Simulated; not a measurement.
# FeO: which moments are parallel?

FeO, triclinic, space group P1̄ (No. 2). Collinear spins, PBEsol+U. Red arrows stand for moments up, blue ones for moments down; the arrows' direction in space is only a way to draw them. Other atoms are drawn small. Thin lines mark a cell that repeats in the calculation.

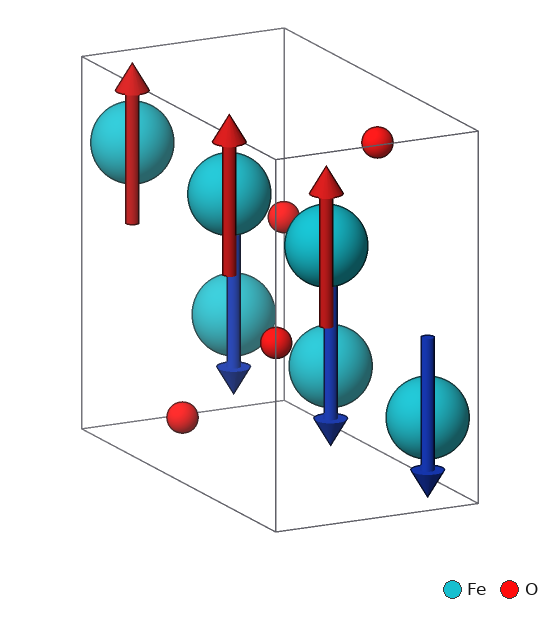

The Fe atoms carry 3.45 μB each, as the program attributes them to the atoms. Counted once each, as many moments point up as down, so the order is antiferromagnetic; the picture shows some atoms more than once. Seen from any one Fe atom, both Fe at 2.64 Å are parallel; both Fe at 3.05 Å are antiparallel; of the 4 Fe at 3.08 Å, 2 are parallel and 2 antiparallel. Whether this order is the lowest in energy takes runs of other orders to tell.

Measured cost: 32 s on 4 threads of Intel Xeon 6975P-C (Granite Rapids), shared host (SCF, PBEsol+U, spin-polarised, FeO, 8 atoms, k-mesh 5×10×6, cutoff 420 eV).
